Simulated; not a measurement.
**Run report: C₃H₄F₄, molecular dynamics (part 1 of 2)**

The run: molecular dynamics of C₃H₄F₄. Method and program: RKS revPBE-d3bjatm/def2-SVP.

The geometry comes from this level: PBE0-D4/def2-TZVP.

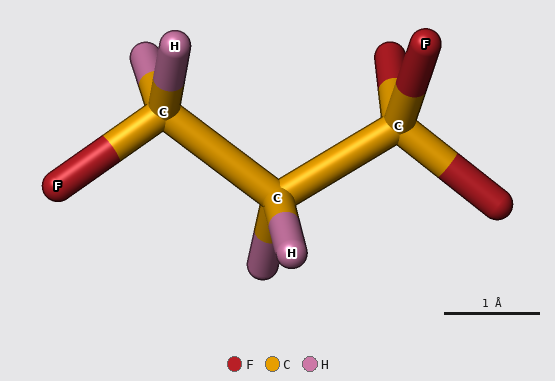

*The input geometry (stick view, seen at a tilt).*

Bond lengths as drawn: C–C 1.50 to 1.51 Å, C–F 1.34 to 1.38 Å and C–H 1.09 Å.

**The input**
```yaml
crystal:
  periodic: [false, false, false]
  atoms:
    - {symbol: F, position_ang: [0.627336, -2.145040, 0.975437]}
    - {symbol: C, position_ang: [0.318281, -0.800607, 0.961388]}
    - {symbol: C, position_ang: [0.027221, -0.389206, -0.465339]}
    - {symbol: C, position_ang: [-0.317994, 1.069277, -0.587289]}
    - {symbol: F, position_ang: [-0.572579, 1.404064, -1.856452]}
    - {symbol: F, position_ang: [-1.403415, 1.387886, 0.134137]}
    - {symbol: F, position_ang: [0.681028, 1.856519, -0.160383]}
    - {symbol: H, position_ang: [-0.550069, -0.644823, 1.606172]}
    - {symbol: H, position_ang: [1.170944, -0.251613, 1.368404]}
    - {symbol: H, position_ang: [-0.813004, -0.964411, -0.858904]}
    - {symbol: H, position_ang: [0.897553, -0.579146, -1.096371]}
basis:
  gaussian: {orbitals: def2-SVP}
hamiltonian: {xc: {name: revPBE}, dispersion: d3bjatm}
md: {timestep: 1 fs, n_steps: 20, ensemble: nvt_nose_hoover, temperature: 1000, initial_velocities: maxwell_boltzmann, seed: 181}
```

Launch command:
```bash
dft run in.yaml --threads 4 --pin off --events-out ev --progress --plain --max-ram 11315MiB
```

**Log**
```
Functional definition: revPBE
  name "revPBE"
  cite "Zhang & Yang, Phys. Rev. Lett. 80, 890 (1998) doi:10.1103/PhysRevLett.80.890"
  cite "Perdew, Burke & Ernzerhof, Phys. Rev. Lett. 77, 3865 (1996) doi:10.1103/PhysRevLett.77.3865"
  parameter kappa = 1.245
  parameter beta = 0.06672455060314922
  exchange = pbe_x(kappa = kappa, mu = beta*pi^2/3)
  correlation = pbe_c(beta = beta)
1298 factors; their error is unknown
mean field evaluation 1: about -14022.9103 eV, gradient 5.3e1 eV
mean field evaluation 2: about -14018.5381 eV, gradient 7.0e1 eV
mean field evaluation 4: about -14028.6683 eV, gradient 3.2e0 eV
mean field evaluation 8: about -14028.6871 eV, gradient 6.2e-2 eV
mean field evaluation 16: about -14028.6010 eV, gradient 1.9e-4 eV
mean field -14028.60099532 eV, -515.5415776508 hartree, gradient 6.2e-6 eV, S^2 0.000000; 0 other end points of the search recorded, 0 dependent functions left out
the calculation of the forces begins
reference -14028.60102355 eV, -515.5415786883 hartree; 29, 29 occupied and 89, 89 virtual orbitals, 1298 factors
md step     0: t =     0.00 fs  T =  1000.0 K  F+E_penalty+E_count = -14029.09983900 eV  E_kin = 1.163340 eV  conserved = -14027.93649901 eV  (28 SCF iters)
these checks for a lower state are left out or cut short: starts, cluster_reference, orbital_swaps, neighbouring_geometries, increment
1298 factors; their error is unknown
mean field -14028.50893047 eV, -515.5381943298 hartree, gradient 2.2e-5 eV, S^2 0.000000; 0 other end points of the search recorded, 0 dependent functions left out
[... from here on the field's lines of each further geometry are left out, up to the last ...]
md step     1: t =     1.00 fs  T =   926.0 K  F+E_penalty+E_count = -14029.00851322 eV  E_kin = 1.077232 eV  conserved = -14027.93128358 eV  (29 SCF iters, 3 dispersion substeps)
md step     2: t =     2.00 fs  T =   824.8 K  F+E_penalty+E_count = -14028.88548911 eV  E_kin = 0.959469 eV  conserved = -14027.92603954 eV  (30 SCF iters, 3 dispersion substeps)
md step     3: t =     3.00 fs  T =   753.0 K  F+E_penalty+E_count = -14028.80450485 eV  E_kin = 0.876049 eV  conserved = -14027.92852203 eV  (31 SCF iters, 3 dispersion substeps)
md step     4: t =     4.00 fs  T =   689.3 K  F+E_penalty+E_count = -14028.73384436 eV  E_kin = 0.801909 eV  conserved = -14027.93208605 eV  (30 SCF iters, 3 dispersion substeps)
md step     5: t =     5.00 fs  T =   593.6 K  F+E_penalty+E_count = -14028.62074512 eV  E_kin = 0.690575 eV  conserved = -14027.93044146 eV  (30 SCF iters, 3 dispersion substeps)
md step     6: t =     6.00 fs  T =   478.9 K  F+E_penalty+E_count = -14028.48330460 eV  E_kin = 0.557162 eV  conserved = -14027.92656596 eV  (30 SCF iters, 3 dispersion substeps)
md step     7: t =     7.00 fs  T =   390.2 K  F+E_penalty+E_count = -14028.37748510 eV  E_kin = 0.453882 eV  conserved = -14027.92420190 eV  (30 SCF iters, 3 dispersion substeps)
md step     8: t =     8.00 fs  T =   358.1 K  F+E_penalty+E_count = -14028.34022567 eV  E_kin = 0.416596 eV  conserved = -14027.92443247 eV  (31 SCF iters, 3 dispersion substeps)
md step     9: t =     9.00 fs  T =   379.6 K  F+E_penalty+E_count = -14028.36787746 eV  E_kin = 0.441655 eV  conserved = -14027.92728250 eV  (31 SCF iters, 3 dispersion substeps)
md step    10: t =    10.00 fs  T =   417.2 K  F+E_penalty+E_count = -14028.41558807 eV  E_kin = 0.485320 eV  conserved = -14027.93166302 eV  (31 SCF iters, 3 dispersion substeps)
md step    11: t =    11.00 fs  T =   419.5 K  F+E_penalty+E_count = -14028.41953064 eV  E_kin = 0.488040 eV  conserved = -14027.93329434 eV  (32 SCF iters, 3 dispersion substeps)
md step    12: t =    12.00 fs  T =   374.9 K  F+E_penalty+E_count = -14028.36229990 eV  E_kin = 0.436108 eV  conserved = -14027.92843837 eV  (31 SCF iters, 3 dispersion substeps)
md step    13: t =    13.00 fs  T =   339.7 K  F+E_penalty+E_count = -14028.31633291 eV  E_kin = 0.395202 eV  conserved = -14027.92382746 eV  (31 SCF iters, 3 dispersion substeps)
md step    14: t =    14.00 fs  T =   361.4 K  F+E_penalty+E_count = -14028.34484531 eV  E_kin = 0.420427 eV  conserved = -14027.92761052 eV  (31 SCF iters, 3 dispersion substeps)
md step    15: t =    15.00 fs  T =   401.8 K  F+E_penalty+E_count = -14028.39608743 eV  E_kin = 0.467385 eV  conserved = -14027.93249291 eV  (32 SCF iters, 3 dispersion substeps)
md step    16: t =    16.00 fs  T =   403.6 K  F+E_penalty+E_count = -14028.39661276 eV  E_kin = 0.469565 eV  conserved = -14027.93152657 eV  (31 SCF iters, 3 dispersion substeps)
md step    17: t =    17.00 fs  T =   370.5 K  F+E_penalty+E_count = -14028.35340384 eV  E_kin = 0.430984 eV  conserved = -14027.92761394 eV  (32 SCF iters, 3 dispersion substeps)
md step    18: t =    18.00 fs  T =   347.2 K  F+E_penalty+E_count = -14028.32274098 eV  E_kin = 0.403923 eV  conserved = -14027.92472980 eV  (31 SCF iters, 3 dispersion substeps)
md step    19: t =    19.00 fs  T =   371.2 K  F+E_penalty+E_count = -14028.34956906 eV  E_kin = 0.431843 eV  conserved = -14027.92441196 eV  (32 SCF iters, 3 dispersion substeps)
the calculation of the forces begins
reference -14027.94612177 eV, -515.5175114915 hartree; 29, 29 occupied and 89, 89 virtual orbitals, 1298 factors
1298 factors; their error is unknown
mean field evaluation 192: about -14028.0360 eV, gradient 2.7e-2 eV
mean field -14027.94609212 eV, -515.5175104020 hartree, gradient 1.8e-5 eV, S^2 0.000000; 1 other end points of the search recorded, 0 dependent functions left out
the calculation of the forces begins
reference -14027.94612177 eV, -515.5175114915 hartree; 29, 29 occupied and 89, 89 virtual orbitals, 1298 factors
md step    20: t =    20.00 fs  T =   446.4 K  F+E_penalty+E_count = -14028.43879820 eV  E_kin = 0.519344 eV  conserved = -14027.92708255 eV  (31 SCF iters, 3 dispersion substeps)
```

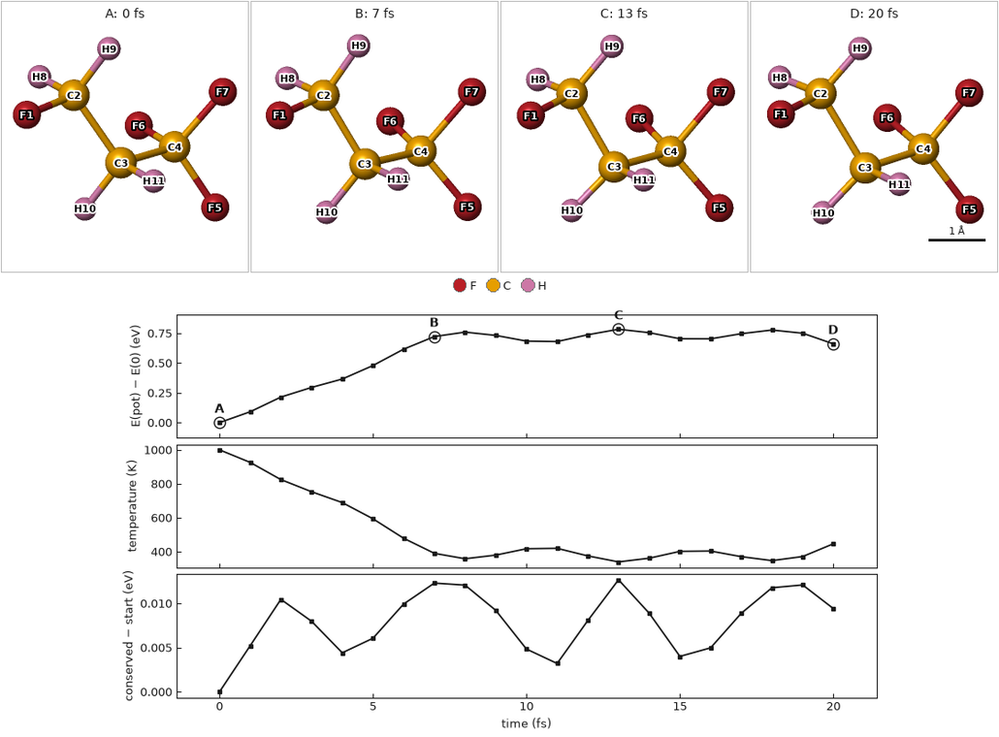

*Frames of the molecular dynamics (ball-and-stick, seen at a tilt) above the curves, on which the letters mark them.*

The trajectory kept here has 21 frames over 20 fs. The temperature starts at 1000 K, ranges from 340 to 1000 K and averages 387 K over the second half. The potential energy ends 0.661 eV above its first value. The conserved quantity stays within 0.013 eV. After an unweighted best fit of the last frame on the first, the root-mean-square displacement is 0.13 Å.

```
Total energy: -14028.43882785 eV, -515.5356181061 hartree
Atom 0 at     0.699425    -2.098906     0.946278 Å, force    -0.044523     0.372600     0.909801 eV/Å
Atom 1 at     0.224729    -0.766318     1.015082 Å, force    -0.934071    -1.669934    -1.355499 eV/Å
Atom 2 at    -0.047480    -0.484148    -0.507632 Å, force     1.403388     0.668711     0.826980 eV/Å
Atom 3 at    -0.283685     1.012840    -0.626107 Å, force    -3.306840     1.258190    -0.374863 eV/Å
Atom 4 at    -0.513533     1.437767    -1.942843 Å, force    -0.260612    -0.698838     1.436537 eV/Å
Atom 5 at    -1.382663     1.431610     0.253541 Å, force     0.405568    -1.201669    -1.822325 eV/Å
Atom 6 at     0.631574     1.821362    -0.151209 Å, force     2.333153     0.091135     0.113427 eV/Å
Atom 7 at    -0.717054    -0.713395     1.678069 Å, force     1.000172    -0.012876    -0.836290 eV/Å
Atom 8 at     1.000745    -0.097838     1.374935 Å, force     0.557181     0.334793     0.503999 eV/Å
Atom 9 at    -0.826364    -1.209540    -0.836712 Å, force    -0.112862     0.793137    -0.242057 eV/Å
Atom 10 at     0.913522    -0.690186    -1.115843 Å, force    -1.040554     0.064751     0.840288 eV/Å
Dipole moment:     0.092094    -0.167275     0.017229 e Å
```

**Trajectory as extended XYZ (Å, eV, eV/Å), 19 of the 21 frames kept, from step=0 to step=20**
```
11
Properties=species:S:1:pos:R:3:forces:R:3 step=0 time_fs=0.0 energy=-14029.09984 temperature=1000.0
F     0.6273   -2.1450    0.9754    0.1451  -0.6125   0.0398
C     0.3183   -0.8006    0.9614    0.0754  -0.4302  -0.1637
C     0.0272   -0.3892   -0.4653   -0.0108   0.1862   0.2276
C    -0.3180    1.0693   -0.5873    0.0436  -0.2584  -0.1029
F    -0.5726    1.4041   -1.8565   -0.1927   0.2029  -1.0425
F    -1.4034    1.3879    0.1341   -0.8626   0.1570   0.6126
F     0.6810    1.8565   -0.1604    0.8443   0.5412   0.3719
H    -0.5501   -0.6448    1.6062   -0.5018   0.2304   0.3406
H     1.1709   -0.2516    1.3684    0.4251   0.4414   0.2118
H    -0.8130   -0.9644   -0.8589   -0.3871  -0.3201  -0.1917
H     0.8976   -0.5791   -1.0964    0.4214  -0.1378  -0.3036
11
Properties=species:S:1:pos:R:3:forces:R:3 step=1 time_fs=1.0 energy=-14029.00851 temperature=926.0
F     0.6287   -2.1365    0.9704    0.2224  -0.9009   0.1343
C     0.3131   -0.7987    0.9594    1.0491  -0.2733  -0.1560
C     0.0291   -0.4103   -0.4613   -1.0029   1.2067   0.5221
C    -0.3377    1.0635   -0.5934    1.2705  -0.4344   0.1513
F    -0.5650    1.4073   -1.8572   -0.4287   0.1542  -1.2122
F    -1.3920    1.3920    0.1395   -1.4298   0.1559   0.7014
F     0.6750    1.8583   -0.1593    0.6831   0.2466   0.2500
H    -0.5401   -0.6491    1.5861   -1.2043   0.3319   0.8760
H     1.1704   -0.2408    1.3859    0.0454   0.2300  -0.0506
H    -0.8056   -0.9842   -0.8570   -0.5041  -0.4531  -0.2121
H     0.8853   -0.5993   -1.0601    1.2994  -0.2635  -1.0043
11
Properties=species:S:1:pos:R:3:forces:R:3 step=2 time_fs=2.0 energy=-14028.88549 temperature=824.8
F     0.6302   -2.1285    0.9653    0.2996  -1.1539   0.2382
C     0.3088   -0.7971    0.9574    1.5792  -0.0599   0.1650
C     0.0301   -0.4305   -0.4569   -1.7019   1.9040   0.3846
C    -0.3564    1.0574   -0.5994    2.3967  -0.5532   0.3385
F    -0.5577    1.4106   -1.8585   -0.6486   0.1028  -1.3436
F    -1.3813    1.3962    0.1452   -1.9782   0.1584   0.7940
F     0.6693    1.8601   -0.1580    0.5643  -0.0195   0.1409
H    -0.5418   -0.6502    1.5743   -1.4756   0.3522   1.0977
H     1.1702   -0.2278    1.4030   -0.3157   0.0111  -0.3045
H    -0.8030   -1.0084   -0.8570   -0.4311  -0.4505  -0.1514
H     0.8854   -0.6219   -1.0335    1.7113  -0.2914  -1.3594
11
Properties=species:S:1:pos:R:3:forces:R:3 step=3 time_fs=3.0 energy=-14028.80451 temperature=753.0
F     0.6319   -2.1210    0.9604    0.3753  -1.3639   0.3514
C     0.3058   -0.7955    0.9554    1.3938   0.1693   0.8411
C     0.0298   -0.4491   -0.4522   -1.7321   2.2142  -0.3398
C    -0.3731    1.0509   -0.6051    3.3432  -0.5978   0.4650
F    -0.5508    1.4140   -1.8605   -0.8427   0.0424  -1.4195
F    -1.3717    1.4004    0.1514   -2.4604   0.1532   0.8648
F     0.6640    1.8620   -0.1567    0.4924  -0.2562   0.0466
H    -0.5575   -0.6480    1.5731   -1.1372   0.2670   0.8815
H     1.1670   -0.2148    1.4171   -0.5540  -0.1501  -0.4902
H    -0.8045   -1.0368   -0.8586   -0.2034  -0.3251  -0.0261
H     0.9019   -0.6474   -1.0198    1.3251  -0.1529  -1.1748
11
Properties=species:S:1:pos:R:3:forces:R:3 step=4 time_fs=4.0 energy=-14028.73384 temperature=689.3
F     0.6337   -2.1142    0.9557    0.4463  -1.5271   0.4736
C     0.3039   -0.7938    0.9542    0.6825   0.3509   1.6352
C     0.0281   -0.4660   -0.4477   -1.2486   2.2451  -1.3744
C    -0.3872    1.0438   -0.6105    4.0509  -0.5581   0.5499
F    -0.5442    1.4174   -1.8633   -1.0040  -0.0308  -1.4295
F    -1.3633    1.4048    0.1579   -2.8302   0.1245   0.8844
F     0.6588    1.8637   -0.1554    0.4644  -0.4660  -0.0339
H    -0.5841   -0.6432    1.5803   -0.4095   0.1159   0.3918
H     1.1586   -0.2031    1.4266   -0.6283  -0.2234  -0.5773
H    -0.8079   -1.0684   -0.8604    0.0860  -0.1293   0.1224
H     0.9312   -0.6743   -1.0174    0.3905   0.0984  -0.6423
```

The run behind this (11 atoms in its input) needed 24 s on 4 threads of Intel Xeon Platinum 8375C. The host was shared with other jobs. The program was a development build.
